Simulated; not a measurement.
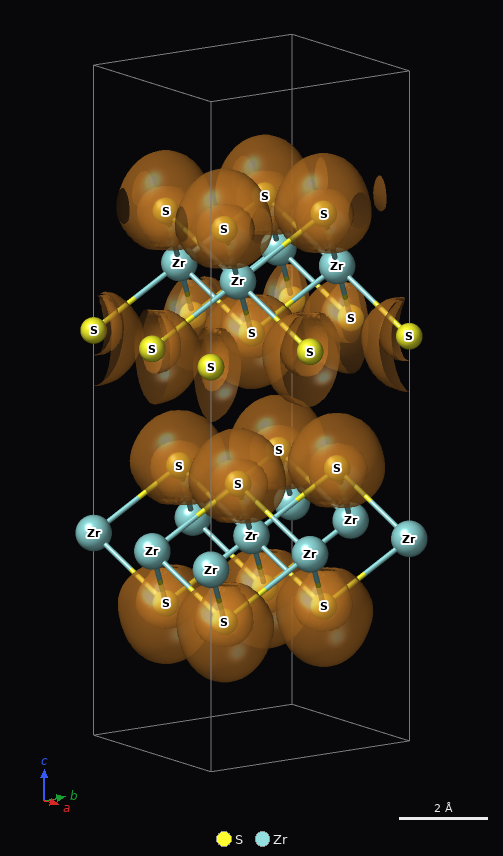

*ZrS₂ (slab). Isosurface of the ELF at 0.8 (orange), seen slightly off an axis. Core shells and regions of very low density are left out. Sticks mark near contacts.*

A point of a scan over the structure, not its minimum; PAW files of the earlier set (soft_1).

The calculation used DFT PBE+D3(BJ), scalar-relativistic, plane waves, PAW.

```xyz
6
Lattice="3.6488 0.0000 0.0000 -1.8244 3.1600 0.0000 0.0000 0.0000 23.3343" Properties=species:S:1:pos:R:3 pbc="T T T"
S     1.8244    1.0533    4.5000
Zr    0.0000    0.0000    5.9586
S     0.0000    2.1067    7.4170
S     0.0000    0.0000   10.6271
Zr    0.0000    2.1067   12.0858
S     1.8244    1.0533   13.5444
```

### What do the ELF domains correspond to?

At this value the surface marks out four regions wrapped around S (the valence shell of each), counted in one cell of 6 atoms. Counts are for one cell; the picture repeats the cell along the surface. Profiles from the grid: Zr–S (2.56 Å): the ELF peaks at about 0.85 in the valence shell of S, 0.8 Å from its nucleus, and is about 0.40 at the midpoint.

Time and hardware: the PBE+D3(BJ) single point behind this (6 atoms in its input) needed 12 s of wall time on one thread of Arm Neoverse V1, with a peak memory of 0.41 GiB. Command: `dft run input.yaml --threads 1 --pin off --max-ram 3072MiB --backend cpu --events-out ev --progress --plain --runs-dir out`. The host was shared with other jobs. The program was a development build.
